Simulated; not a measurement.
# V_S (site 1) in SrAl2S4 (Cccm), charge +1

Wanted: the geometry of V_S (site 1) at charge +1 in SrAl2S4 (Cccm), and the states that it brings. We take a cell of 56 host atoms with 1 S taken out.

Calculated with an electronic-structure code; plane-wave PAW DFT, PBEsol; relaxation and single points of a defect supercell at fixed charge in a uniform background.

### Step 1. Starting point

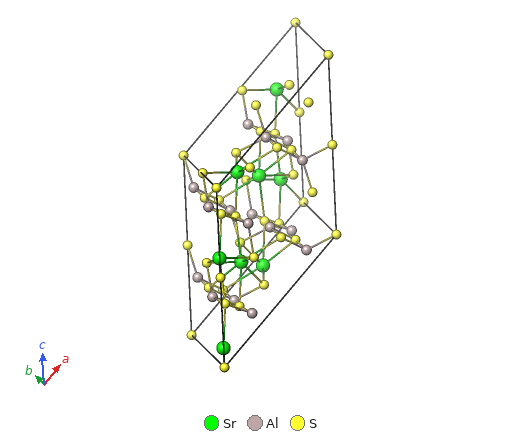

The starting structure, seen slightly off an axis (strontium green, aluminium light grey, sulfur yellow). Bonds to atoms that aren't drawn are left out. Some periodic images of atoms are drawn too.

The cell holds 55 atoms: 8 Sr, 16 Al and 31 S. Its edges and angles: a = 14.695 Å, b = 11.978 Å, c = 11.937 Å, α = 75.8°, β = 52.2°, γ = 52.0°. It derives from SrAl2S4 (space group Cccm). Nearest the centre at fractional (0.324, 0.676, 0.591): Al13 at 2.25 Å, Al10 at 2.29 Å, Sr2 at 3.07 Å, Sr6 at 3.07 Å, S29 at 3.27 Å, S28 at 3.42 Å, S30 at 3.63 Å, Al12 at 3.71 Å. The cell carries charge +1.

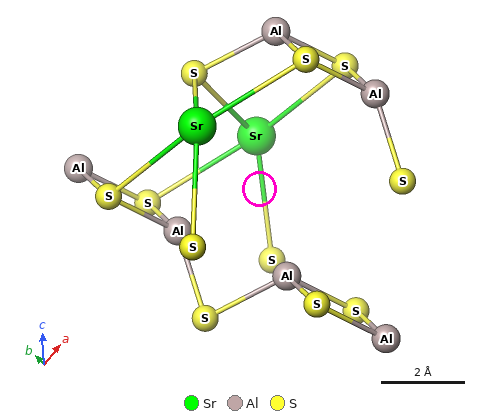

The atoms within 5 Å of the centre. A ring marks the centre wherever it is empty.

Known beforehand: the electronic dielectric constant, (5.15, 4.65, 4.64), and the static one, (9.32, 8.46, 7.92), computed on the host (DFPT, PBEsol).

The cell's shortest repeat is 11.8 Å.

Spin is on, and the cell's moment is fixed at 1 μB.

### Step 2. Relaxation, PBEsol

Each atom starts 0.05 Å or so off its site in a random direction: a symmetric start keeps its symmetry, and would miss off-centre moves and Jahn–Teller distortions. Forces are taken at the zone centre alone. The cell holds 1 electron fewer than the neutral one, with a uniform background that keeps it neutral on the whole. The electron count is odd, so at least one spin is unpaired; this run locks the moment at 1 μB.

File qp1_M1.relax/input.yaml:

```yaml
crystal:
  lattice:
    - [0.0, 10.36681639, 10.41477586]
    - [5.91708552, 0.0, 10.41477586]
    - [5.91708552, 10.36681639, 0.0]
  atoms:
    - { symbol: Sr, position: [0.375, 0.875, 0.125] }
    - { symbol: Sr, position: [0.375, 0.875, 0.625] }
    - { symbol: Sr, position: [0.875, 0.375, 0.125] }
    - { symbol: Sr, position: [0.875, 0.375, 0.625] }
    - { symbol: Sr, position: [0.125, 0.625, 0.375] }
    - { symbol: Sr, position: [0.125, 0.625, 0.875] }
    - { symbol: Sr, position: [0.625, 0.125, 0.375] }
    - { symbol: Sr, position: [0.625, 0.125, 0.875] }
    - { symbol: Al, position: [0.11860937, 0.88139063, 0.11981373] }
    - { symbol: Al, position: [0.11860937, 0.88139063, 0.61981373] }
    - { symbol: Al, position: [0.61860937, 0.38139063, 0.11981373] }
    - { symbol: Al, position: [0.61860937, 0.38139063, 0.61981373] }
    - { symbol: Al, position: [0.38139063, 0.61860937, 0.38018627] }
    - { symbol: Al, position: [0.38139063, 0.61860937, 0.88018627] }
    - { symbol: Al, position: [0.88139063, 0.11860937, 0.38018627] }
    - { symbol: Al, position: [0.88139063, 0.11860937, 0.88018627] }
    - { symbol: Al, position: [0.36981373, 0.13018627, 0.36860937] }
    - { symbol: Al, position: [0.36981373, 0.13018627, 0.86860937] }
    - { symbol: Al, position: [0.86981373, 0.63018627, 0.36860937] }
    - { symbol: Al, position: [0.86981373, 0.63018627, 0.86860937] }
    - { symbol: Al, position: [0.13018627, 0.36981373, 0.13139063] }
    - { symbol: Al, position: [0.13018627, 0.36981373, 0.63139063] }
    - { symbol: Al, position: [0.63018627, 0.86981373, 0.13139063] }
    - { symbol: Al, position: [0.63018627, 0.86981373, 0.63139063] }
    - { symbol: S, position: [0.32363618, 0.67636382, 0.09106715] }
    - { symbol: S, position: [0.32363618, 0.67636382, 0.59106715] }
    - { symbol: S, position: [0.82363618, 0.17636382, 0.09106715] }
    - { symbol: S, position: [0.82363618, 0.17636382, 0.59106715] }
    - { symbol: S, position: [0.17636382, 0.82363618, 0.40893285] }
    - { symbol: S, position: [0.17636382, 0.82363618, 0.90893285] }
    - { symbol: S, position: [0.67636382, 0.32363618, 0.40893285] }
    - { symbol: S, position: [0.67636382, 0.32363618, 0.90893285] }
    - { symbol: S, position: [0.34106715, 0.15893285, 0.07363618] }
    - { symbol: S, position: [0.34106715, 0.15893285, 0.57363618] }
    - { symbol: S, position: [0.84106715, 0.65893285, 0.07363618] }
    - { symbol: S, position: [0.84106715, 0.65893285, 0.57363618] }
    - { symbol: S, position: [0.15893285, 0.34106715, 0.42636382] }
    - { symbol: S, position: [0.15893285, 0.34106715, 0.92636382] }
    - { symbol: S, position: [0.65893285, 0.84106715, 0.42636382] }
    - { symbol: S, position: [0.65893285, 0.84106715, 0.92636382] }
    - { symbol: S, position: [0.41743095, 0.91743095, 0.33256905] }
    - { symbol: S, position: [0.41743095, 0.91743095, 0.83256905] }
    - { symbol: S, position: [0.91743095, 0.41743095, 0.33256905] }
    - { symbol: S, position: [0.91743095, 0.41743095, 0.83256905] }
    - { symbol: S, position: [0.08256905, 0.08256905, 0.16743095] }
    - { symbol: S, position: [0.08256905, 0.08256905, 0.66743095] }
    - { symbol: S, position: [0.58256905, 0.58256905, 0.16743095] }
    - { symbol: S, position: [0.58256905, 0.58256905, 0.66743095] }
    - { symbol: S, position: [0.08256905, 0.58256905, 0.16743095] }
    - { symbol: S, position: [0.08256905, 0.58256905, 0.66743095] }
    - { symbol: S, position: [0.58256905, 0.08256905, 0.16743095] }
    - { symbol: S, position: [0.58256905, 0.08256905, 0.66743095] }
    - { symbol: S, position: [0.41743095, 0.41743095, 0.33256905] }
    - { symbol: S, position: [0.41743095, 0.41743095, 0.83256905] }
    - { symbol: S, position: [0.91743095, 0.91743095, 0.33256905] }
    - { symbol: S, position: [0.91743095, 0.91743095, 0.83256905] }
  supercell: [1, 1, 1]
  defects: [{ vacancy: 25 }]
total_charge: 1
basis:
  ecutwfc: 420
  xc_grid: 2
hamiltonian:
  xc: pbesol
kpoints:
  mp_grid: { grid: [1, 1, 1] }
magnetization:
  spin_polarized: true
  initial_magnetization: 1
  spin_locking: { lock_magnetization: hard }
scf:
  occupations: { method: fixed }
  max_iter: 100
output:
  forces: true
  charged_corrections: { epsilon: [5.15, 4.65, 4.64], static_epsilon: [9.32, 8.46, 7.92] }
relax:
  f_tol: 0.02
  max_steps: 80
  random_displacement: { amplitude: 0.05, seed: 5742 }
checkpoint:
  write: "../qp1_M1.relax.run"
  compress: false
  write_wavefunctions: true
  write_every: 100000
```

The run is started by

```console
dft run input.yaml --threads 4 --pin off --max-ram 6594MiB --backend cpu --events-out ev --progress --plain --runs-dir out
```

Numbers of over 12 decimals in the logs are rounded to 6 here.

Output:

```text
[... repeated set-up lines and file paths are left out, and long positions are rounded to six places ...]
Engine: dft, x86_64-unknown-linux-gnu
Pseudopotentials: kind: paw
Pseudopotential: Sr, paw, valence charge 10, recommended cutoff 420 eV (normal), Sr.paw
Pseudopotential: Al, paw, valence charge 3, recommended cutoff 420 eV (normal), Al.paw
Pseudopotential: S, paw, valence charge 6, recommended cutoff 420 eV (normal), S.paw
Functional definition: PBEsol
  exchange = pbesol_x
  correlation = pbesol_c
Crystal: 55 atoms, lattice volume = 1277.713 Å³
Basis set: ecut = 420 eV, 24919 PW (Γ), exchange–correlation on 200×162×160 points (8 copies of the dense FFT grid, shifted against one another)
Bands: 212, of which v1, the nominal top of the filled ones, is band 157 counted from 1 (156 counted from 0)
Symmetry: 1 space group operations
k-points: 1
Non-local potential: Sr, projectors of the file, l = 0: 3, l = 1: 2, l = 2: 2
Non-local potential: Al, projectors of the file, l = 0: 2, l = 1: 2, l = 2: 1
Non-local potential: S, projectors of the file, l = 0: 2, l = 1: 2, l = 2: 2
PAW form: soft (Blöchl's): semilocal exchange-correlation on the pseudo side does not see the compensation charge
PAW frozen core: Sr, regenerated for the run's functional, and the local potential with it (the file was generated under x = pbe(κ = 0.804, μ = 0.219515), c = pbe(β = 0.066725))
PAW frozen core: Al, regenerated for the run's functional, and the local potential with it (the file was generated under x = pbe(κ = 0.804, μ = 0.219515), c = pbe(β = 0.066725))
PAW frozen core: S, regenerated for the run's functional, and the local potential with it (the file was generated under x = pbe(κ = 0.804, μ = 0.219515), c = pbe(β = 0.066725))
PAW one-centre angular grid: Sr, 110 points (default); XC on 64 Gauss nodes
PAW one-centre angular grid: Al, 110 points (default); XC on 64 Gauss nodes
PAW one-centre angular grid: S, 110 points (default); XC on 64 Gauss nodes
Initial density: superposition of atomic densities (chi_scale 0.1, normalization cell, long waves kept (reshape's long-wave potential 0.11 eV rms))
Starting moments: Σ|m| = 1 μB on 55 of 55 sites
Initial wavefunctions: pseudopotential atomic-orbital guess
Functional: x = pbesol(κ = 0.804, μ = 0.123457), c = pbesol(β = 0.046)
SCF iter   1: F=—  HF=-63857.684627 eV  |F-HF|=—  |Δ(HF+E_count)|=         —  Δρ=1.91e-2 (↑1.86e-2 ↓1.91e-2)  dr2=3.13e1  dr2_m=4.30e-2  M=1.000 μB ∫|m|=1.015 μB  β_m=0.30  ethr=3.10e-3  ⟨swp⟩=10.0  Hψ=1982  notcnv=0  defer=102
preconditioner: auto → Resta (q_TF=auto, 2.158 Å⁻¹)  ε∞=3.9  [insulator: Δε(μ)=1.245 eV  Ē_g=9.560 eV  n_scr=192 (ndim 8)  ℏωp=16.4 eV  f_vac=0.000  ε∞_Penn≈3.9]
spin=Collinear: Resta preconditioning applied to the charge; magnetization (m = ρ↑ − ρ↓) channel mixes plain (no charge-response kernel on spin).
SCF iter   2: F=—  HF=-63851.713316 eV  |F-HF|=—  |Δ(HF+E_count)|=    5.97e0  Δρ=1.36e-2 (↑1.32e-2 ↓1.36e-2)  dr2=1.62e1  dr2_m=2.48e-2  M=1.000 μB ∫|m|=1.017 μB  β_m=0.65  ethr=3.10e-3  ⟨swp⟩=4.5  Hψ=761  notcnv=0  defer=102
SCF iter   3: F=—  HF=-63845.677013 eV  |F-HF|=—  |Δ(HF+E_count)|=    6.04e0  Δρ=2.27e-3 (↑2.27e-3 ↓2.26e-3)  dr2=3.05e-1  dr2_m=5.47e-4  M=1.000 μB ∫|m|=1.048 μB  β_m=0.82  ethr=3.10e-3  ⟨swp⟩=5.0  Hψ=684  notcnv=0  defer=104
SCF iter   4: F=—  HF=-63845.733264 eV  |F-HF|=—  |Δ(HF+E_count)|=   5.63e-2  Δρ=5.69e-4 (↑5.69e-4 ↓5.45e-4)  dr2=2.86e-2  dr2_m=3.80e-5  M=1.000 μB ∫|m|=1.059 μB  β_m=0.86  ethr=9.74e-5  ⟨swp⟩=4.5  Hψ=777  notcnv=0  defer=107
SCF iter   5: F=—  HF=-63845.748194 eV  |F-HF|=—  |Δ(HF+E_count)|=   1.49e-2  Δρ=1.82e-4 (↑1.82e-4 ↓1.80e-4)  dr2=4.40e-3  dr2_m=3.42e-6  M=1.000 μB ∫|m|=1.056 μB  β_m=0.93  ethr=9.13e-6  ⟨swp⟩=3.5  Hψ=535  notcnv=0  defer=107
SCF iter   6: F=—  HF=-63845.756431 eV  |F-HF|=—  |Δ(HF+E_count)|=   8.24e-3  Δρ=6.90e-5 (↑6.83e-5 ↓6.90e-5)  dr2=6.63e-4  dr2_m=4.48e-7  M=1.000 μB ∫|m|=1.055 μB  β_m=0.96  ethr=1.41e-6  ⟨swp⟩=2.5  Hψ=616  notcnv=0  defer=107
SCF iter   7: F=—  HF=-63845.757833 eV  |F-HF|=—  |Δ(HF+E_count)|=   1.40e-3  Δρ=2.29e-5 (↑2.29e-5 ↓2.28e-5)  dr2=5.55e-5  dr2_m=1.14e-7  M=1.000 μB ∫|m|=1.055 μB  β_m=0.98  ethr=2.12e-7  ⟨swp⟩=2.5  Hψ=628  notcnv=0  defer=107
SCF iter   8: F=—  HF=-63845.757960 eV  |F-HF|=—  |Δ(HF+E_count)|=   1.27e-4  Δρ=9.93e-6 (↑9.48e-6 ↓9.93e-6)  dr2=9.94e-6  dr2_m=9.60e-9  M=1.000 μB ∫|m|=1.055 μB  β_m=0.92  ethr=3.19e-9  ⟨swp⟩=5.0  Hψ=1441  notcnv=0
SCF iter   9: F=-63845.757967 eV  HF=-63845.757967 eV  |F-HF|=4.47e-7  |Δ(HF+E_count)|=   6.25e-6  Δρ=2.37e-6 (↑2.28e-6 ↓2.37e-6)  dr2=4.76e-7  dr2_m=1.78e-9  M=1.000 μB ∫|m|=1.055 μB  ethr=3.17e-9  ⟨swp⟩=2.0  Hψ=1290  notcnv=0
SCF 1 converged in 9 iterations: F = -63845.757967 eV  dr2 = 4.76e-7
  greatest PAW one-centre occupation: 0.986 electrons in one spin orbital (limit 2), on the Sr atom at site 3 (counted from 0), in its partial waves of l = 0
relax step   1: F+E_penalty+E_count = -63845.75796712 eV  Δ(F+E_penalty+E_count) = +0.000e0 eV  max|allowed force component| = 9.447e-1 eV/Å  Δτ_max = 0.0000 Å  (9 SCF iters, dr2 threshold 1.00e-5 eV, accepted)
[... the SCF cycles and remarks between the steps are left out from here to the last step ...]
relax step   2: F+E_penalty+E_count = -63846.53831697 eV  Δ(F+E_penalty+E_count) = -7.803e-1 eV  max|allowed force component| = 3.783e-1 eV/Å  Δτ_max = 0.1949 Å  (6 SCF iters, dr2 threshold 5.58e-5 eV, accepted)
relax step   3: F+E_penalty+E_count = -63846.57007123 eV  Δ(F+E_penalty+E_count) = -3.175e-2 eV  max|allowed force component| = 2.108e-1 eV/Å  Δτ_max = 0.2000 Å  (7 SCF iters, dr2 threshold 8.94e-6 eV, accepted)
relax step   4: F+E_penalty+E_count = -63846.69426855 eV  Δ(F+E_penalty+E_count) = -1.242e-1 eV  max|allowed force component| = 7.798e-2 eV/Å  Δτ_max = 0.0892 Å  (6 SCF iters, dr2 threshold 7.13e-6 eV, accepted)
relax step   5: F+E_penalty+E_count = -63846.70027770 eV  Δ(F+E_penalty+E_count) = -6.009e-3 eV  max|allowed force component| = 3.480e-2 eV/Å  Δτ_max = 0.0360 Å  (6 SCF iters, dr2 threshold 8.32e-7 eV, accepted)
relax step   6: F+E_penalty+E_count = -63846.70116563 eV  Δ(F+E_penalty+E_count) = -8.879e-4 eV  max|allowed force component| = 6.195e-2 eV/Å  Δτ_max = 0.0566 Å  (7 SCF iters, accepted)
relax step   7: F+E_penalty+E_count = -63846.70246399 eV  Δ(F+E_penalty+E_count) = -1.298e-3 eV  max|allowed force component| = 1.819e-2 eV/Å  Δτ_max = 0.0185 Å  (6 SCF iters, dr2 threshold 7.64e-7 eV, accepted)
relax step   8: F+E_penalty+E_count = -63846.70246400 eV  Δ(F+E_penalty+E_count) = -9.546e-9 eV  max|allowed force component| = 1.819e-2 eV/Å  Δτ_max = 0.0000 Å  (2 SCF iters, accepted)
relax step   9: F+E_penalty+E_count = -63846.70332807 eV  Δ(F+E_penalty+E_count) = -8.641e-4 eV  max|allowed force component| = 3.302e-2 eV/Å  Δτ_max = 0.0248 Å  (7 SCF iters, accepted)
relax step  10: F+E_penalty+E_count = -63846.71731853 eV  Δ(F+E_penalty+E_count) = -1.399e-2 eV  max|allowed force component| = 2.602e-1 eV/Å  Δτ_max = 0.1952 Å  (8 SCF iters, dr2 threshold 1.09e-6 eV, accepted)
relax step  11: F+E_penalty+E_count = -63846.77330778 eV  Δ(F+E_penalty+E_count) = -5.599e-2 eV  max|allowed force component| = 4.028e-1 eV/Å  Δτ_max = 0.1948 Å  (5 SCF iters, dr2 threshold 6.77e-5 eV, accepted)
relax step  12: F+E_penalty+E_count = -63846.85686855 eV  Δ(F+E_penalty+E_count) = -8.356e-2 eV  max|allowed force component| = 3.375e-1 eV/Å  Δτ_max = 0.1967 Å  (5 SCF iters, dr2 threshold 1.00e-4 eV, accepted)
relax step  13: F+E_penalty+E_count = -63846.89328323 eV  Δ(F+E_penalty+E_count) = -3.641e-2 eV  max|allowed force component| = 3.884e-1 eV/Å  Δτ_max = 0.1939 Å  (5 SCF iters, dr2 threshold 8.00e-5 eV, accepted)
relax step  14: F+E_penalty+E_count = -63846.90505512 eV  Δ(F+E_penalty+E_count) = -1.177e-2 eV  max|allowed force component| = 1.308e-1 eV/Å  Δτ_max = 0.0571 Å  (4 SCF iters, dr2 threshold 1.00e-4 eV, accepted)
relax step  15: F+E_penalty+E_count = -63846.90940290 eV  Δ(F+E_penalty+E_count) = -4.348e-3 eV  max|allowed force component| = 3.087e-2 eV/Å  Δτ_max = 0.0218 Å  (5 SCF iters, dr2 threshold 1.94e-6 eV, accepted)
SCF iter   1: F=—  HF=-63846.908980 eV  |F-HF|=—  |Δ(HF+E_count)|=         —  Δρ=1.07e-4 (↑1.05e-4 ↓1.07e-4)  dr2=8.62e-4  dr2_m=1.59e-6  M=1.000 μB ∫|m|=1.045 μB  β_m=0.30  ethr=1.24e-6  ⟨swp⟩=6.0  Hψ=1272  notcnv=0  defer=107
SCF iter   2: F=—  HF=-63846.908851 eV  |F-HF|=—  |Δ(HF+E_count)|=   1.30e-4  Δρ=7.25e-5 (↑7.17e-5 ↓7.25e-5)  dr2=3.53e-4  dr2_m=8.88e-7  M=1.000 μB ∫|m|=1.045 μB  β_m=0.57  ethr=2.75e-7  ⟨swp⟩=1.0  Hψ=440  notcnv=0  defer=107
SCF iter   3: F=—  HF=-63846.908755 eV  |F-HF|=—  |Δ(HF+E_count)|=   9.62e-5  Δρ=1.47e-5 (↑1.47e-5 ↓1.46e-5)  dr2=9.95e-6  dr2_m=5.43e-8  M=1.000 μB ∫|m|=1.045 μB  β_m=0.69  ethr=1.13e-7  ⟨swp⟩=2.0  Hψ=617  notcnv=0  defer=106
SCF iter   4: F=—  HF=-63846.909914 eV  |F-HF|=—  |Δ(HF+E_count)|=   1.16e-3  Δρ=3.14e-6 (↑3.14e-6 ↓3.03e-6)  dr2=6.50e-7  dr2_m=2.28e-9  M=1.000 μB ∫|m|=1.045 μB  β_m=0.73  ethr=3.18e-9  ⟨swp⟩=2.0  Hψ=488  notcnv=0  defer=102
SCF iter   5: F=-63846.909915 eV  HF=-63846.909915 eV  |F-HF|=8.88e-8  |Δ(HF+E_count)|=   3.60e-7  Δρ=1.05e-6 (↑1.05e-6 ↓1.02e-6)  dr2=7.20e-8  dr2_m=1.88e-10  M=1.000 μB ∫|m|=1.045 μB  ethr=3.19e-11  ⟨swp⟩=4.5  Hψ=1356  notcnv=0
SCF 16 converged in 5 iterations: F = -63846.909915 eV  dr2 = 7.20e-8
relax step  16: F+E_penalty+E_count = -63846.90991485 eV  Δ(F+E_penalty+E_count) = -5.120e-4 eV  max|allowed force component| = 7.396e-3 eV/Å  Δτ_max = 0.0064 Å  (5 SCF iters, accepted)
NSCF: frozen V_eff on 1 k-points
the band table was solved once a step of the walk had ended and its energy, with any forces and stress, was formed, with the checks that follow a solve (2367 applications of the Hamiltonian). They found nothing against the state; [...]
SCF converged after 5 iterations
Magnetization: 1.0000 μB (157.0000 up, 156.0000 down)
Absolute magnetization: 1.0470 μB (∫|ρ↑−ρ↓|, with the PAW one-centre terms)
Spin contamination: 0.0023 ħ² per cell (⟨S²⟩ above its minimum at these occupations)
Per-site moments (μB) at R_I (Å): [(0.000725108, 1.256549), (0.00455669, 1.235898), (0.000307491, 1.261717), [... 52 left out ...]
Free energy (F): -63846.909915 eV
Harris-Foulkes:  -63846.909915 eV  (|F-HF|=8.88e-8)
Internal energy: -63846.909915 eV  (E = F + TS)
E sigma→0 (E₀):  -63846.909915 eV
Fermi energy:    5.616256 (↑ 5.616256, ↓ 4.334790) eV
--- Per-component energies (eV) ---
  E_band       = -1025.255258
  E_kinetic    = 5661.075374
  E_local      = -10491.322379  (includes V_loc(G=0)·N_el)
  E_nonlocal   = 2671.485076
  E_hartree    = 3080.349551
  E_xc         = -4993.797616
  E_vxc        = -4480.657503  (∫ρ·V_xc dr)
  E_paw        = -46542.433400  (= ΣΔE_a)
  E_vpaw       = -546.535341  (= ΣTr[D̂ρ^β])
  E_aug_tail   = -0.000001  (compensation charges beyond the density's cutoff)
  E_ewald      = -13235.567951
  E_core_change = 3.301432  (= ΣΔE_core)
  E_smearing   = -0.000000  (= −TS)
  E_closure    = 0.000000  (closes the sum)
  E_deformation_potential = 12.107045  (in the stress; not in F)
  Σ components = -63846.909915   (vs F -63846.909915, Δ=0.00e0)
--- Forces (eV/Å), atoms counted from 1 ---
  atom   1  Sr     0.00312026     0.00027006     0.00203406
  atom   2  Sr     0.00088862    -0.00084263     0.00323220
  [... 3 atoms left out ...]
  atom   6  Sr     0.00127591    -0.00032996    -0.00356109
  [... 3 atoms left out ...]
  atom  10  Al    -0.00219360    -0.00181342     0.00178740
  [... 1 atom left out ...]
  atom  12  Al    -0.00420317    -0.00269289    -0.00090274
  atom  13  Al     0.00185700     0.00105153     0.00020447
  [... 14 atoms left out ...]
  atom  28  S      0.00043555    -0.00059266    -0.00172202
  atom  29  S      0.00192737    -0.00003442    -0.00025302
  atom  30  S     -0.00453891    -0.00119586    -0.00008308
  [... 14 atoms left out ...]
  atom  45  S      0.00443587    -0.00164068     0.00103833
  [... 9 atoms left out ...]
  atom  55  S      0.00168533    -0.00283209    -0.00122259
  max |Σ_I F_I| component: 1.75e-5 eV/Å
--- Charged-cell corrections in eV (Makov–Payne, q = +1.000 e, ε = [9.320, 8.460, 7.920]) ---
  F (periodic)     = -63846.909915  (uncorrected; the corrections below are reported, never added to it)
  E_corr1          = +0.223219  (monopole, q²α_M/2ε̄L, of the cell on which ε is isotropic)
  F Makov-Payne    = -63846.686696  (F + E_corr1; no measured alignment; for a localised charge, not one spread in a band: unchecked)
  no potential alignment in this run, which stands beside a crystal: run the host's input off dft write-host-input, and read the two finished runs by dft place-levels (neither reads a slab, a wire or a sheet, whose cell leaves a vacuum)
--- Band table (eV) ---
  k-point 0 ↑: bands = ["-29.4239", "-29.4236", "-29.1454", "-29.1452", [... 204 left out ...] "10.4410", "10.5089", "10.5315", "10.5525"]
  k-point 0 ↓: bands = ["-29.4206", "-29.4202", "-29.1451", "-29.1449", [... 204 left out ...] "10.4515", "10.5185", "10.5609", "10.5762"]
--- Relaxed structure (16 steps of the walk, 16 accepted, 0 SCFs on fresh bases) ---
  F+E_penalty+E_count = -63846.90991485 eV   max|allowed force component| = 7.396e-3 eV/Å
  atoms:
    - { symbol: Sr, position: [0.381255, 0.868179, 0.121476] }
    - { symbol: Sr, position: [0.374216, 0.880779, 0.625235] }
    [... 3 atoms left out ...]
    - { symbol: Sr, position: [0.119285, 0.625726, 0.880179] }
    [... 3 atoms left out ...]
    - { symbol: Al, position: [0.028311, 0.971607, 0.611007] }
    [... 1 atom left out ...]
    - { symbol: Al, position: [0.623361, 0.376670, 0.619468] }
    - { symbol: Al, position: [0.383232, 0.616758, 0.398667] }
    [... 14 atoms left out ...]
    - { symbol: S, position: [0.185167, 0.814840, 0.405456] }
    - { symbol: S, position: [0.184403, 0.815590, 0.896498] }
    - { symbol: S, position: [0.684680, 0.315328, 0.409902] }
    [... 14 atoms left out ...]
    - { symbol: S, position: [0.073968, 0.089490, 0.665728] }
    [... 9 atoms left out ...]
    - { symbol: S, position: [0.910411, 0.926040, 0.829322] }
```

It took 56 s on 4 threads of AMD EPYC 9R45, shared host; peak memory 2 GiB.

(Continued in part 2 of 2.)

[Logs are printed without paths, hosts, clocks, repeated set-up lines and the standing remarks that a program may print on its own settings, such as how far it seeks lower states.]

[Hosts, paths, dates, database ids (printed as entryN), source tags and the programs' standing remarks are cut or masked in the printed files.]

[A defect's name tells the site on which it was built; relaxed atoms can leave that site.]

[For some hosts the program warned that the k-mesh of the response run may be too coarse for force constants and the static dielectric constant; such warnings are not shown here.]
